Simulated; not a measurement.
# Single-point calculation of ScAl

ScAl (24 atoms in the cell), computed with DFT PBEsol, scalar-relativistic, plane waves, PAW, no spin polarisation.

The structure derives from a Materials Project entry. It belongs to a series of runs on one base structure; here: the relaxed cell repeated 6 times, on the trajectory's mesh. Figures and captions count atoms from 1; the log counts them from 0 in places.

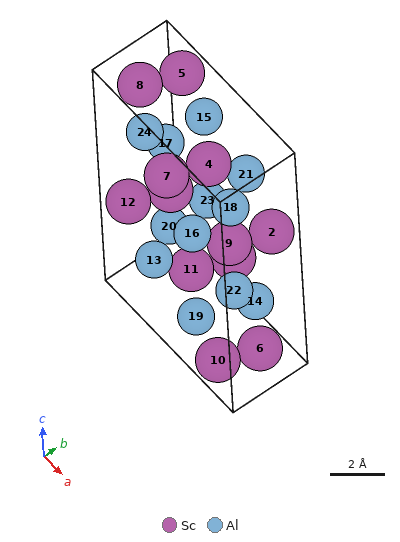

**Figure 1.** The input geometry (spheres-only view of the cell of the calculation, seen slightly off an axis; atoms are numbered from 1 in the order of the input). An atom can appear more than once, as a periodic image.

Input:
```yaml
crystal:
  lattice:
    - [4.9360719449, 5.5086346016, 4.3368114798]
    - [-4.9360719449, -5.5086346016, 4.3368114798]
    - [4.9360719449, -5.5086346016, -4.3368114798]
  atoms:
    - { symbol: Sc, position: [0.2916666667, 0.462259079, 0.5039257456] }
    - { symbol: Sc, position: [0.7916666667, 0.962259079, 0.5039257456] }
    - { symbol: Sc, position: [0.4583333333, 0.962259079, 0.1705924123] }
    - { symbol: Sc, position: [0.625, 0.462259079, 0.837259079] }
    - { symbol: Sc, position: [0.125, 0.962259079, 0.837259079] }
    - { symbol: Sc, position: [0.9583333333, 0.462259079, 0.1705924123] }
    - { symbol: Sc, position: [0.5416666667, 0.037740921, 0.8294075877] }
    - { symbol: Sc, position: [0.0416666667, 0.537740921, 0.8294075877] }
    - { symbol: Sc, position: [0.7083333333, 0.537740921, 0.4960742544] }
    - { symbol: Sc, position: [0.875, 0.037740921, 0.162740921] }
    - { symbol: Sc, position: [0.375, 0.537740921, 0.162740921] }
    - { symbol: Sc, position: [0.2083333333, 0.037740921, 0.4960742544] }
    - { symbol: Al, position: [0.2916666667, 0.1946044069, 0.2362710735] }
    - { symbol: Al, position: [0.7916666667, 0.6946044069, 0.2362710735] }
    - { symbol: Al, position: [0.4583333333, 0.6946044069, 0.9029377402] }
    - { symbol: Al, position: [0.625, 0.1946044069, 0.5696044069] }
    - { symbol: Al, position: [0.125, 0.6946044069, 0.5696044069] }
    - { symbol: Al, position: [0.9583333333, 0.1946044069, 0.9029377402] }
    - { symbol: Al, position: [0.5416666667, 0.3053955931, 0.0970622598] }
    - { symbol: Al, position: [0.0416666667, 0.8053955931, 0.0970622598] }
    - { symbol: Al, position: [0.7083333333, 0.8053955931, 0.7637289265] }
    - { symbol: Al, position: [0.875, 0.3053955931, 0.4303955931] }
    - { symbol: Al, position: [0.375, 0.8053955931, 0.4303955931] }
    - { symbol: Al, position: [0.2083333333, 0.3053955931, 0.7637289265] }
  symmetry: { detect: false }
basis:
  ecutwfc: 420
kpoints:
  mp_grid: { grid: [4, 4, 4], shift: [0.5, 0.5, 0.5] }
hamiltonian:
  xc: pbesol
scf:
  occupations: { method: gaussian, width: 0.1 }
output:
  forces: true
  stress: true
  eigenvalues: true
```

Machine: 4 threads of Intel Xeon @ 2.50GHz (Skylake/Cascade Lake), 189 GiB of memory available, shared host.

Launched with:
```bash
dft run input.yaml --threads 4 --pin off --max-ram 9216MiB --backend cpu --events-out ev --progress --plain --runs-dir out
```

What the program printed:
```
Engine: dft, x86_64-unknown-linux-gnu
Pseudopotentials: kind: paw
Pseudopotential: Sc, paw, valence charge 11, recommended cutoff 420 eV (normal), Sc.paw
Pseudopotential: Al, paw, valence charge 3, recommended cutoff 420 eV (normal), Al.paw
Functional definition: PBEsol
  exchange = pbesol_x
  correlation = pbesol_c
Crystal: 24 atoms, lattice volume = 471.689 Å³
Basis set: ecut = 420 eV, 9249 PW (Γ), exchange–correlation on 120×120×120 points (8 copies of the dense FFT grid, shifted against one another)
Bands: 108, of which v1, the nominal top of the filled ones, is band 84 counted from 1 (83 counted from 0)
Symmetry: 1 space group operations
k-points: 32 of 64 (time reversal used)
Non-local potential: Sc, projectors of the file, l = 0: 3, l = 1: 2, l = 2: 3, l = 3: 1
Non-local potential: Al, projectors of the file, l = 0: 2, l = 1: 2, l = 2: 1
PAW form: soft (Blöchl's): semilocal exchange-correlation on the pseudo side does not see the compensation charge
PAW frozen core: Sc, regenerated for the run's functional, and the local potential with it (the file was generated under x = pbe(κ = 0.804, μ = 0.2195149727645171), c = pbe(β = 0.06672455060314922))
PAW frozen core: Al, regenerated for the run's functional, and the local potential with it (the file was generated under x = pbe(κ = 0.804, μ = 0.2195149727645171), c = pbe(β = 0.06672455060314922))
PAW one-centre angular grid: Sc, 590 points (default); XC on 64 Gauss nodes
PAW one-centre angular grid: Al, 110 points (default); XC on 64 Gauss nodes
Initial density: superposition of atomic densities (neutral atoms: chi_scale 0, normalization atom), corrected by the library's trained network
Initial wavefunctions: pseudopotential atomic-orbital guess
Functional: x = pbesol(κ = 0.804, μ = 0.12345679012345678), c = pbesol(β = 0.046)
SCF iter   1: F=—  HF=-31640.953565 eV  |F-HF|=—  |Δ(HF+E_count)|=         —  Δρ=3.30e-3  dr2=6.05e-2  ethr=1.77e-3  ⟨swp⟩=6.8  Hψ=15163  notcnv=0
preconditioner: auto → Kerker (q_TF=auto, 2.297 Å⁻¹)  [metal: Δε(μ)=0.007 eV  Ē_g=3.973 eV  σ=0.100 eV  W_gap=0.04  n_scr=96 (ndim 8)  ℏωp=14.5 eV  f_vac=0.000  D(μ)=30.13/eV (n_scr^D=312)]
SCF iter   2: F=—  HF=-31640.940812 eV  |F-HF|=—  |Δ(HF+E_count)|=   1.28e-2  Δρ=1.93e-3  dr2=2.53e-2  ethr=3.60e-5  ⟨swp⟩=2.0  Hψ=4152  notcnv=0
SCF iter   3: F=—  HF=-31640.933833 eV  |F-HF|=—  |Δ(HF+E_count)|=   6.98e-3  Δρ=2.12e-4  dr2=2.57e-4  ethr=1.51e-5  ⟨swp⟩=2.0  Hψ=4244  notcnv=0
SCF iter   4: F=—  HF=-31640.933755 eV  |F-HF|=—  |Δ(HF+E_count)|=   7.82e-5  Δρ=6.27e-5  dr2=2.20e-5  ethr=1.53e-7  ⟨swp⟩=2.0  Hψ=4250  notcnv=0
SCF iter   5: F=—  HF=-31640.933433 eV  |F-HF|=—  |Δ(HF+E_count)|=   3.22e-4  Δρ=1.30e-5  dr2=8.72e-7  ethr=1.31e-8  ⟨swp⟩=2.0  Hψ=4234  notcnv=0
SCF iter   6: F=-31640.933432 eV  HF=-31640.933432 eV  |F-HF|=2.87e-8  |Δ(HF+E_count)|=   2.07e-7  Δρ=2.75e-6  dr2=3.61e-8  ethr=5.95e-11  ⟨swp⟩=10.3  Hψ=13332  notcnv=0
SCF 1 converged in 6 iterations: F = -31640.933432 eV  dr2 = 3.61e-8
  greatest PAW one-centre occupation: 0.998 electrons in one spin orbital (limit 2), on the Sc atom at site 3 (counted from 0), in its partial waves of l = 0
SCF converged after 6 iterations
Free energy (F): -31640.933432 eV
Harris-Foulkes:  -31640.933432 eV  (|F-HF|=2.87e-8)
Internal energy: -31640.782202 eV  (E = F + TS)
E sigma→0 (E₀):  -31640.857817 eV
Entropy (-TS):   -0.151231 eV (-6.301 meV/atom)
Fermi energy:    8.861205 eV
--- Per-component energies (eV) ---
  E_band       = -1882.871843
  E_kinetic    = 3409.037799
  E_local      = -11334.556129  (includes V_loc(G=0)·N_el)
  E_nonlocal   = 1135.382172
  E_hartree    = 4119.843604
  E_xc         = -1715.294783
  E_vxc        = -1895.464362  (∫ρ·V_xc dr)
  E_paw        = -16643.754721  (= ΣΔE_a)
  E_vpaw       = -1436.971803  (= ΣTr[D̂ρ^β])
  E_aug_tail   = 0.000099  (compensation charges beyond the density's cutoff)
  E_ewald      = -10613.218211
  E_core_change = 1.777969  (= ΣΔE_core)
  E_smearing   = -0.151231  (= −TS)
  E_closure    = -0.000000  (closes the sum)
  Σ components = -31640.933432   (vs F -31640.933432, Δ=0.00e0)
--- Forces (eV/Å), atoms counted from 1 ---
  atom   1  Sc     0.00000559    -0.00648850    -0.00000486
  atom   2  Sc    -0.00000313    -0.00648980     0.00000379
  atom   3  Sc     0.00001581    -0.00650102     0.00000219
  atom   4  Sc    -0.00001039    -0.00650010    -0.00000343
  atom   5  Sc    -0.00001324    -0.00649986     0.00000261
  atom   6  Sc     0.00000432    -0.00650014    -0.00000200
  atom   7  Sc    -0.00000183     0.00649919     0.00000621
  atom   8  Sc    -0.00000197     0.00650062    -0.00000624
  atom   9  Sc    -0.00001041     0.00649088    -0.00000374
  atom  10  Sc     0.00001437     0.00649372    -0.00000236
  atom  11  Sc     0.00001113     0.00649486     0.00000279
  atom  12  Sc    -0.00001212     0.00649026     0.00000374
  atom  13  Al    -0.00000030     0.00533000    -0.00000401
  atom  14  Al    -0.00000223     0.00533035     0.00000389
  atom  15  Al     0.00000575     0.00534738     0.00000195
  atom  16  Al    -0.00000285     0.00533771    -0.00000193
  atom  17  Al    -0.00000389     0.00534815     0.00000249
  atom  18  Al     0.00000330     0.00534541    -0.00000184
  atom  19  Al    -0.00000254    -0.00534619     0.00000524
  atom  20  Al    -0.00000200    -0.00535041    -0.00000530
  atom  21  Al    -0.00000100    -0.00533644    -0.00000305
  atom  22  Al     0.00000353    -0.00533063    -0.00000212
  atom  23  Al     0.00000296    -0.00533664     0.00000221
  atom  24  Al    -0.00000121    -0.00533034     0.00000363
  max |Σ_I F_I| component: 2.36e-6 eV/Å
--- Stress (GPa, compression-positive) ---
       -0.131537       0.000000       0.000000
        0.000000       0.106459       0.000001
        0.000000       0.000001       0.046129
  P = ⅓ Tr σ = 0.0070 GPa (0.070 kbar)
--- Band table (eV; the first three rows and the last of 32) ---
  k-point 0: bands = ["-40.1777", "-40.1687", "-40.1653", "-40.1592", "-40.1572", "-40.1506", "-40.1504", "-40.1488", "-40.1484", "-40.1450", "-40.1450", "-40.1434", "-19.0184", "-19.0069", "-18.9987", "-18.9961", "-18.9938", "-18.9918", "-18.9871", "-18.9870", "-18.9867", "-18.9826", "-18.9720", "-18.9667", "-18.9298", "-18.9293", "-18.9236", "-18.9108", "-18.9067", "-18.8957", "-18.8891", "-18.8861", "-18.8759", "-18.8745", "-18.8708", "-18.8698", "-18.8673", "-18.8663", "-18.8639", "-18.8619", "-18.8408", "-18.8311", "-18.8272", "-18.8250", "-18.7902", "-18.7753", "-18.7543", "-18.7408", "0.8569", "1.8954", "2.1474", "2.4911", "2.9971", "3.6005", "3.7388", "4.1022", "4.3786", "4.5589", "4.9850", "4.9897", "5.4333", "5.9300", "6.3273", "6.4816", "6.4964", "6.6590", "6.8493", "7.1157", "7.3440", "7.3923", "7.4906", "7.5646", "7.6371", "7.6476", "7.8039", "7.9032", "8.2879", "8.3435", "8.3452", "8.3768", "8.6454", "8.7583", "8.8068", "8.9052", "8.9068", "8.9874", "8.9940", "9.0965", "9.1696", "9.2438", "9.5330", "9.6802", "9.7329", "9.9730", "10.0725", "10.1551", "10.3697", "10.3719", "10.4263", "10.7010", "10.7472", "10.7847", "10.8491", "10.8691", "10.8721", "11.0743", "11.1634", "11.1691"]
  k-point 1: bands = ["-40.1726", "-40.1726", "-40.1648", "-40.1648", "-40.1542", "-40.1542", "-40.1471", "-40.1471", "-40.1461", "-40.1456", "-40.1454", "-40.1453", "-19.0050", "-19.0045", "-19.0044", "-19.0021", "-18.9992", "-18.9989", "-18.9951", "-18.9951", "-18.9882", "-18.9882", "-18.9763", "-18.9763", "-18.9184", "-18.9121", "-18.9101", "-18.9084", "-18.9012", "-18.9012", "-18.8838", "-18.8838", "-18.8747", "-18.8746", "-18.8714", "-18.8714", "-18.8709", "-18.8702", "-18.8702", "-18.8700", "-18.8156", "-18.8156", "-18.8025", "-18.8025", "-18.7881", "-18.7881", "-18.7781", "-18.7781", "1.2932", "1.2932", "2.2215", "2.2215", "3.2652", "3.8484", "3.8484", "3.9758", "4.3580", "4.3580", "5.0886", "5.1723", "5.7261", "5.7261", "6.1775", "6.4980", "6.4980", "6.7492", "6.9639", "7.0516", "7.0516", "7.2994", "7.3953", "7.4415", "7.4957", "7.4957", "7.6766", "8.3623", "8.3623", "8.3626", "8.4109", "8.4109", "8.7265", "8.8267", "8.8780", "8.9339", "8.9961", "8.9961", "9.0004", "9.0004", "9.4007", "9.4007", "9.4203", "9.4203", "9.7081", "9.7081", "9.9366", "9.9366", "10.2441", "10.3765", "10.3765", "10.5545", "10.5545", "10.6634", "10.9241", "10.9888", "10.9888", "11.0849", "11.0849", "11.1463"]
  k-point 2: bands = ["-40.1777", "-40.1687", "-40.1653", "-40.1592", "-40.1572", "-40.1506", "-40.1504", "-40.1488", "-40.1484", "-40.1450", "-40.1450", "-40.1434", "-19.0184", "-19.0069", "-18.9987", "-18.9961", "-18.9938", "-18.9918", "-18.9871", "-18.9870", "-18.9867", "-18.9826", "-18.9720", "-18.9667", "-18.9298", "-18.9293", "-18.9236", "-18.9108", "-18.9067", "-18.8957", "-18.8891", "-18.8861", "-18.8759", "-18.8745", "-18.8708", "-18.8698", "-18.8673", "-18.8663", "-18.8639", "-18.8619", "-18.8408", "-18.8311", "-18.8272", "-18.8250", "-18.7902", "-18.7753", "-18.7543", "-18.7408", "0.8569", "1.8954", "2.1474", "2.4911", "2.9971", "3.6005", "3.7388", "4.1022", "4.3786", "4.5589", "4.9850", "4.9897", "5.4333", "5.9300", "6.3273", "6.4816", "6.4964", "6.6590", "6.8493", "7.1157", "7.3440", "7.3923", "7.4906", "7.5646", "7.6371", "7.6476", "7.8039", "7.9032", "8.2879", "8.3435", "8.3452", "8.3768", "8.6454", "8.7583", "8.8068", "8.9052", "8.9068", "8.9874", "8.9940", "9.0965", "9.1696", "9.2438", "9.5330", "9.6802", "9.7329", "9.9730", "10.0725", "10.1551", "10.3697", "10.3719", "10.4263", "10.7010", "10.7472", "10.7847", "10.8491", "10.8691", "10.8721", "11.0743", "11.1634", "11.1691"]
  k-point 31: bands = ["-40.1777", "-40.1687", "-40.1653", "-40.1592", "-40.1572", "-40.1506", "-40.1504", "-40.1488", "-40.1484", "-40.1450", "-40.1450", "-40.1434", "-19.0184", "-19.0069", "-18.9987", "-18.9961", "-18.9938", "-18.9918", "-18.9871", "-18.9870", "-18.9867", "-18.9826", "-18.9720", "-18.9667", "-18.9298", "-18.9293", "-18.9236", "-18.9108", "-18.9067", "-18.8957", "-18.8891", "-18.8861", "-18.8759", "-18.8745", "-18.8708", "-18.8698", "-18.8673", "-18.8663", "-18.8639", "-18.8619", "-18.8408", "-18.8311", "-18.8272", "-18.8250", "-18.7902", "-18.7753", "-18.7543", "-18.7408", "0.8569", "1.8954", "2.1474", "2.4911", "2.9971", "3.6005", "3.7388", "4.1022", "4.3786", "4.5589", "4.9850", "4.9897", "5.4333", "5.9300", "6.3273", "6.4816", "6.4964", "6.6590", "6.8493", "7.1157", "7.3440", "7.3923", "7.4906", "7.5646", "7.6371", "7.6476", "7.8039", "7.9032", "8.2879", "8.3435", "8.3452", "8.3768", "8.6454", "8.7583", "8.8068", "8.9052", "8.9068", "8.9874", "8.9940", "9.0965", "9.1696", "9.2438", "9.5330", "9.6802", "9.7329", "9.9730", "10.0725", "10.1551", "10.3697", "10.3719", "10.4263", "10.7010", "10.7472", "10.7847", "10.8491", "10.8691", "10.8721", "11.0743", "11.1634", "11.1691"]
```

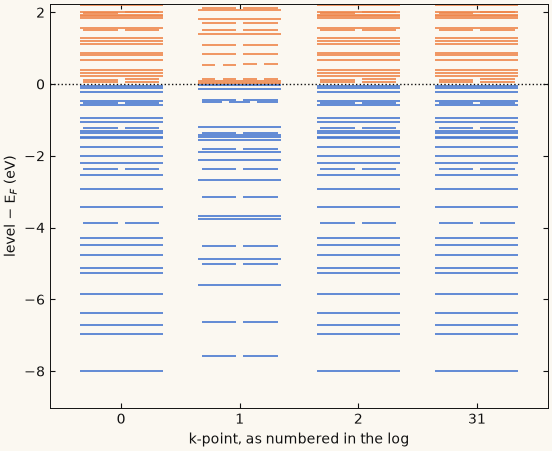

**Figure 2.** Kohn–Sham levels near the Fermi level (dotted) at the few k-points that the log prints; levels within 0.02 eV of each other stand side by side. The system is metallic on the full mesh.

Summary:

```json
{"quantity": "outcome", "value": "converged"}
{"quantity": "space group (tolerance 0.01 Å)", "value": "Cmcm (63)"}
{"quantity": "electrons treated", "value": "168"}
{"quantity": "free energy", "value": "−31640.9334 eV"}
{"quantity": "Fermi energy", "value": "8.861 eV"}
{"quantity": "gap on the k-point mesh", "value": "none (metallic)"}
{"quantity": "pressure", "value": "0.01 GPa"}
{"quantity": "largest force (length of the vector)", "value": "0.007 eV/Å"}
{"quantity": "wall time", "value": "69 s (CPU time 4.4 min)"}
{"quantity": "peak memory", "value": "2.1 GiB"}
```
